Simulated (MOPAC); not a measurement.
# C4H8Cl2 (1,3-dichlorobutane) at RM1

Aim: the adiabatic ionisation energy of C4H8Cl2 (1,3-dichlorobutane) at RM1, from 2 runs. 

The results are computed with MOPAC 23.2.5.

2 further runs of the same task are left out: 2 set aside as unsound or not needed.

**Experimental background.**

From CRC Handbook of Chemistry and Physics, for the gas at 298.15 K: heat of formation -46.6 kcal/mol.

How close the calculation comes is told below.

## 1. The structure to begin with

C4H8Cl2 has 14 atoms, charge 0, and is taken as a singlet. SMILES: `CC(Cl)CCCl`. All atoms were displaced at random from a relaxed shape. The run starts from this shape.

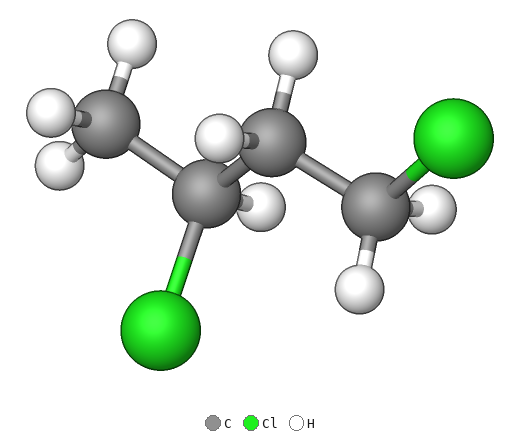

Viewed from a chosen angle; carbon grey, chlorine green, hydrogen white.

## 2. A geometry optimisation at RM1

Contents of run.mop:

```
MULLIK SINGLET GNORM=0.02 DISP CYCLES=300 BONDS RM1 AUX(PRECISION=6) THREADS=1
C4H8Cl2

C     -1.535174 1    -1.174916 1     0.418214 1
C     -0.133170 1    -0.787979 1    -0.020338 1
Cl     1.059940 1    -1.576506 1     1.071491 1
C      0.077580 1     0.716623 1     0.012919 1
C      1.434832 1     1.119855 1    -0.501409 1
Cl     1.590322 1     2.899702 1    -0.536530 1
H     -1.629785 1    -2.268873 1     0.413548 1
H     -1.748662 1    -0.808668 1     1.416127 1
H     -2.257351 1    -0.767855 1    -0.262674 1
H      0.091194 1    -1.187702 1    -1.025214 1
H     -0.722828 1     1.204404 1    -0.589499 1
H     -0.036315 1     1.083862 1     1.040018 1
H      2.238881 1     0.744832 1     0.092696 1
H      1.567342 1     0.807570 1    -1.540963 1
```

Command:

```console
mopac run.mop
```

run.out:

```text
MOPAC v23.2.5
RM1 CALCULATION RESULTS
[...]
 *  GNORM      - EXIT WHEN GRADIENT NORM DROPS BELOW 0.020
[...]
           Empirical Formula: C4 H8 Cl2  =    14 atoms
      MOLECULAR POINT GROUP   :   C1
[...]
 CYCLE:     1 TIME:   0.004 TIME LEFT:  2.00D  GRAD.:    71.614 HEAT: -44.44403
[...]
 CYCLE:    72 TIME:   0.000 TIME LEFT:  2.00D  GRAD.:     0.018 HEAT: -48.57249
[...]
     SCF FIELD WAS ACHIEVED
[...]
                              SUM =        -48.57249 KCAL/MOL = FINAL HEAT OF FORMATION
          TOTAL ENERGY            =      -1384.43235 EV
          ELECTRONIC ENERGY       =      -4658.80407 EV
          CORE-CORE REPULSION     =       3274.37171 EV
          COSMO AREA              =        152.05 SQUARE ANGSTROMS
          COSMO VOLUME            =        147.43 CUBIC ANGSTROMS
          GRADIENT NORM           =          0.01766          =       0.00472 PER ATOM
          IONIZATION POTENTIAL    =         10.962039 EV
          HOMO LUMO ENERGIES (EV) =        -10.962  0.227
          NO. OF FILLED LEVELS    =         19
          MOLECULAR WEIGHT        =        127.0132         POINT GROUP:  C1
[...]
                             CARTESIAN COORDINATES
   1    C       -1.525192037    -1.177081613     0.456533512
   2    C       -0.190248761    -0.760446328    -0.097866871
   3   Cl        1.095255999    -1.546680896     1.016902438
   4    C        0.058111954     0.730163444    -0.023607430
   5    C        1.478139653     1.048004271    -0.429407172
   6   Cl        1.561519369     2.901717359    -0.543825800
   7    H       -1.644483841    -2.270998816     0.455810190
   8    H       -1.670512238    -0.849128026     1.496859747
   9    H       -2.354796276    -0.759821106    -0.134467573
  10    H        0.018316154    -1.190867245    -1.101269056
  11    H       -0.666004838     1.266015540    -0.677198860
  12    H       -0.144900155     1.122569126     0.997044809
  13    H        2.239381522     0.746076036     0.309374667
[...]
              NET ATOMIC CHARGES AND DIPOLE CONTRIBUTIONS
  ATOM NO.   TYPE          CHARGE      No. of ELECS.   s-Pop       p-Pop
    1          C          -0.223931        4.2239     1.16034     3.06359
    2          C           0.122839        3.8772     1.19748     2.67968
    3         Cl          -0.286982        7.2870     1.99575     5.29124
    4          C          -0.193029        4.1930     1.17875     3.01428
    5          C           0.047748        3.9523     1.18966     2.76260
    6         Cl          -0.265977        7.2660     1.99541     5.27056
    7          H           0.093112        0.9069     0.90689
    8          H           0.094440        0.9056     0.90556
    9          H           0.080690        0.9193     0.91931
   10          H           0.099244        0.9008     0.90076
   11          H           0.107782        0.8922     0.89222
   12          H           0.116246        0.8838     0.88375
[...]
 DIPOLE           X         Y         Z       TOTAL
 POINT-CHG.    -2.485    -1.464    -1.266     3.150
 HYBRID         0.138     0.142     0.108     0.226
 SUM           -2.347    -1.322    -1.158     2.932
[...]
 * JOB ENDED NORMALLY *
[...]
```

Run time: 0.1 s. Hardware: 1 thread of Intel Xeon 6975P-C (Granite Rapids), shared host.

The path in brief:

```csv
step,energy from the first frame kept (eV),largest force (eV/Å)
0,0.0000,1.3317
3,-0.1287,0.8124
6,-0.1486,0.8658
9,-0.1631,0.4203
12,-0.1699,0.0692
15,-0.1725,0.0820
18,-0.1736,0.0361
21,-0.1743,0.0376
24,-0.1750,0.0328
27,-0.1762,0.0500
30,-0.1775,0.0303
33,-0.1778,0.0126
36,-0.1780,0.0130
39,-0.1781,0.0203
42,-0.1785,0.0395
45,-0.1788,0.0194
48,-0.1790,0.0089
51,-0.1790,0.0040
54,-0.1790,0.0020
57,-0.1790,0.0013
60,-0.1790,0.0024
63,-0.1790,0.0027
66,-0.1790,0.0012
69,-0.1790,0.0006
71,-0.1790,0.0004
```

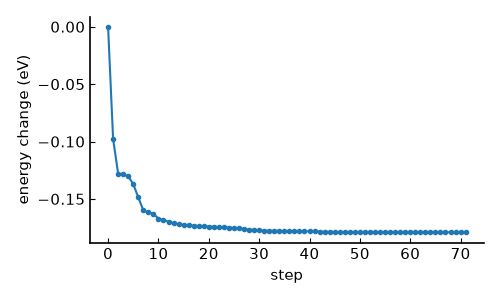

Energy along the run.

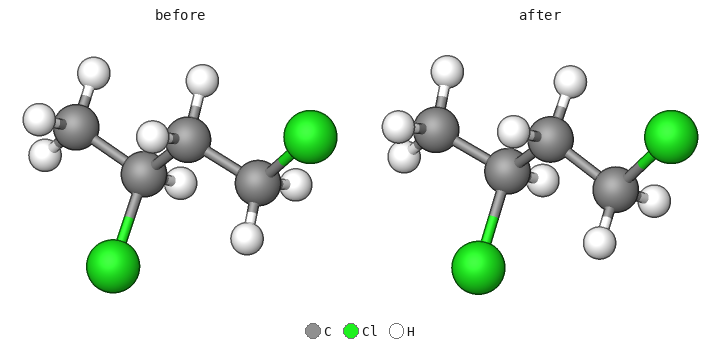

Before and after, at one scale.

After the run. Bond lengths: C1–C2 1.504 Å, C2–Cl3 1.874 Å, C2–C4 1.513 Å, C4–C5 1.511 Å, C5–Cl6 1.859 Å, C1–H7 1.100 Å, C1–H8 1.100 Å, C1–H9 1.101 Å, C2–H10 1.112 Å, C4–H11 1.113 Å, C4–H12 1.112 Å, C5–H13 1.103 Å, C5–H14 1.101 Å. Some angles: C1–C2–Cl3 105.9°, C1–C2–C4 113.6°, Cl3–C2–C4 105.8°, C2–C4–C5 110.4°, C4–C5–Cl6 105.6°, C1–C2–H10 113.1°, Cl3–C2–H10 104.2°, C4–C2–H10 113.3°, C2–C1–H7 111.8°, C2–C1–H8 112.5°.

## 3. The doublet cation: a structure relaxation at RM1

Contents of run.mop:

```
RM1 DISP GNORM=0.05 CHARGE=1 CYCLES=300 DOUBLET AUX(PRECISION=9) THREADS=1
RM1 optimise

C     -1.525192 +1    -1.177082 +1     0.456534 +1
C     -0.190249 +1    -0.760446 +1    -0.097867 +1
Cl     1.095256 +1    -1.546681 +1     1.016902 +1
C      0.058112 +1     0.730163 +1    -0.023607 +1
C      1.478140 +1     1.048004 +1    -0.429407 +1
Cl     1.561519 +1     2.901717 +1    -0.543826 +1
H     -1.644484 +1    -2.270999 +1     0.455810 +1
H     -1.670512 +1    -0.849128 +1     1.496860 +1
H     -2.354796 +1    -0.759821 +1    -0.134468 +1
H      0.018316 +1    -1.190867 +1    -1.101269 +1
H     -0.666005 +1     1.266016 +1    -0.677199 +1
H     -0.144900 +1     1.122569 +1     0.997045 +1
H      2.239382 +1     0.746076 +1     0.309375 +1
H      1.767131 +1     0.668606 +1    -1.422197 +1
```

Command:

```console
mopac run.mop
```

run.out:

```text
MOPAC v23.2.5
RM1 CALCULATION RESULTS
[...]
 *  GNORM      - EXIT WHEN GRADIENT NORM DROPS BELOW 0.050
[...]
           Empirical Formula: C4 H8 Cl2  =    14 atoms
      MOLECULAR POINT GROUP   :   C1
[...]
 CYCLE:     1 TIME:   0.016 TIME LEFT:  2.00D  GRAD.:    36.878 HEAT:  197.8268
[...]
 CYCLE:   120 TIME:   0.000 TIME LEFT:  2.00D  GRAD.:     0.034 HEAT:  162.5575
[...]
     SCF FIELD WAS ACHIEVED
[...]
                              SUM =        162.55747 KCAL/MOL = FINAL HEAT OF FORMATION
          TOTAL ENERGY            =      -1375.27689 EV
          ELECTRONIC ENERGY       =      -4706.42666 EV
          CORE-CORE REPULSION     =       3331.14976 EV
          COSMO AREA              =        147.42 SQUARE ANGSTROMS
          COSMO VOLUME            =        144.35 CUBIC ANGSTROMS
          GRADIENT NORM           =          0.03387          =       0.00905 PER ATOM
          IONIZATION POTENTIAL    =         14.086445 EV
          ALPHA SOMO LUMO (EV)    =        -14.086 -6.393
          BETA  SOMO LUMO (EV)    =        -15.775 -6.354
          NO. OF ALPHA ELECTRONS  =         19
          NO. OF BETA  ELECTRONS  =         18
          MOLECULAR WEIGHT        =        127.0132         POINT GROUP:  C1
[...]
                             CARTESIAN COORDINATES
   1    C       -1.340445626    -1.316861322     0.449926296
   2    C       -0.245721663    -0.606536516    -0.233840121
   3   Cl        1.225151629    -0.928483649     1.264345671
   4    C       -0.309806610     0.877481256    -0.317315534
   5    C        0.861450375     1.419037355    -1.029616629
   6   Cl        2.096313825     2.042133001    -0.123902049
   7    H       -1.070231986    -2.336116363     0.785013028
   8    H       -1.758121026    -0.791557290     1.326508204
   9    H       -2.192346398    -1.469342469    -0.246326935
  10    H        0.294710412    -1.146779974    -1.038701203
  11    H       -1.253113298     1.161484556    -0.857694680
  12    H       -0.454654820     1.360284130     0.681279786
  13    H        2.093204501     0.029571477     1.007354513
[...]
              NET ATOMIC CHARGES AND DIPOLE CONTRIBUTIONS
  ATOM NO.   TYPE          CHARGE      No. of ELECS.   s-Pop       p-Pop
    1          C          -0.338048        4.3380     1.16656     3.17149
    2          C           0.314859        3.6851     1.25372     2.43142
    3         Cl          -0.026794        7.0268     1.98855     5.03824
    4          C          -0.234912        4.2349     1.17158     3.06334
    5          C          -0.166067        4.1661     1.22601     2.94006
    6         Cl           0.014155        6.9858     1.98978     4.99607
    7          H           0.153168        0.8468     0.84683
    8          H           0.147909        0.8521     0.85209
    9          H           0.172310        0.8277     0.82769
   10          H           0.146120        0.8539     0.85388
   11          H           0.178509        0.8215     0.82149
   12          H           0.164866        0.8351     0.83513
[...]
 DIPOLE           X         Y         Z       TOTAL
 POINT-CHG.    -3.762    -3.099    -1.123     5.002
 HYBRID         0.282     0.296     0.283     0.497
 SUM           -3.481    -2.803    -0.839     4.547
[...]
                    (S**2)  =    0.755924
[...]
 * JOB ENDED NORMALLY *
[...]
```

It took 0.26 s on 1 thread of Intel Xeon 6975P-C (Granite Rapids), shared host.

Step by step:

```csv
step,energy from the first frame kept (eV),largest force (eV/Å)
0,0.0000,1.0651
5,-0.0526,0.5079
10,-0.0670,0.2403
15,-0.0766,0.1363
20,-0.0932,0.1239
25,-0.2586,0.5707
30,-0.7180,1.7485
35,-1.1069,1.5700
40,-1.2687,0.1563
45,-1.3585,0.5581
50,-1.4303,0.0886
55,-1.4487,0.3596
60,-1.4773,0.1396
65,-1.5088,0.0987
70,-1.5189,0.0557
75,-1.5239,0.1241
80,-1.5258,0.0272
85,-1.5273,0.0484
90,-1.5283,0.0211
95,-1.5288,0.0492
100,-1.5292,0.0123
105,-1.5294,0.0048
110,-1.5294,0.0081
115,-1.5294,0.0026
119,-1.5294,0.0007
```

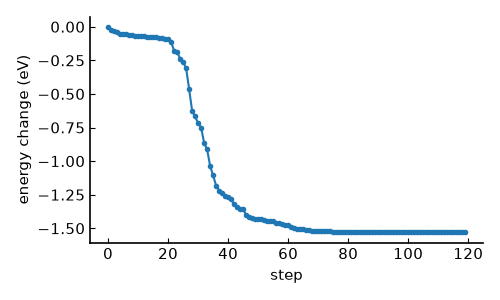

Energy along the run.

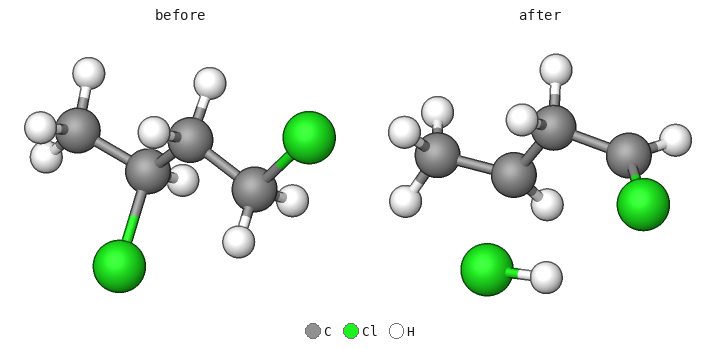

Before and after, at one scale.

After the run. Bond lengths: C1–C2 1.473 Å, C2–Cl3 2.124 Å, C2–C4 1.488 Å, C4–C5 1.474 Å, C5–Cl6 1.653 Å, C1–H7 1.106 Å, C1–H8 1.104 Å, C1–H9 1.111 Å, C2–H10 1.110 Å, C4–H11 1.124 Å, C4–H12 1.119 Å, Cl3–H13 1.318 Å, C5–H14 1.089 Å. Some angles: C1–C2–Cl3 96.6°, C1–C2–C4 118.4°, Cl3–C2–C4 102.7°, C2–C4–C5 111.1°, C4–C5–Cl6 117.9°, C1–C2–H10 117.6°, Cl3–C2–H10 95.8°, C4–C2–H10 117.8°, C2–C1–H7 113.8°, C2–C1–H8 114.8°.

## 4. What came out

Level: RM1.

| quantity | value |
| --- | --- |
| run 1, RM1: total energy at the end | -50.87695 Eh |
| run 1, RM1: dipole moment | 2.93 D |
| run 1, RM1: HOMO energy | -10.96 eV |
| run 1, RM1: LUMO energy | 0.23 eV |
| run 1, RM1: HOMO–LUMO gap | 11.19 eV |
| run 1, RM1: heat of formation | -48.6 kcal/mol |
| doublet cation: total energy at the end | -50.54049 Eh |
| doublet cation: HOMO energy (over α and β) | -14.09 eV |
| doublet cation: LUMO energy (over α and β) | -6.39 eV |
| doublet cation: heat of formation | 162.6 kcal/mol |
| doublet cation: ⟨S²⟩ | 0.756 |
| adiabatic ionisation energy (to the doublet cation, no zero-point term) | 9.155 eV |

The adiabatic ionisation energy (to the doublet cation, no zero-point term) is 9.16 eV (883 kJ/mol). The second species lost a bond as it relaxed, so this leads to another structure. The optimisation (run 1, RM1) took 71 steps and changed the energy by -0.179 eV. Mulliken charges (run 1, RM1) run from -0.34 on C1 to +0.17 on H13. The measured heat of formation at 298 K is -46.6 kcal/mol (CRC Handbook of Chemistry and Physics); the method is off by -2.0 kcal/mol. The optimisation (doublet cation) took 119 steps and changed the energy by -1.529 eV. Bonds broke or formed on the way.
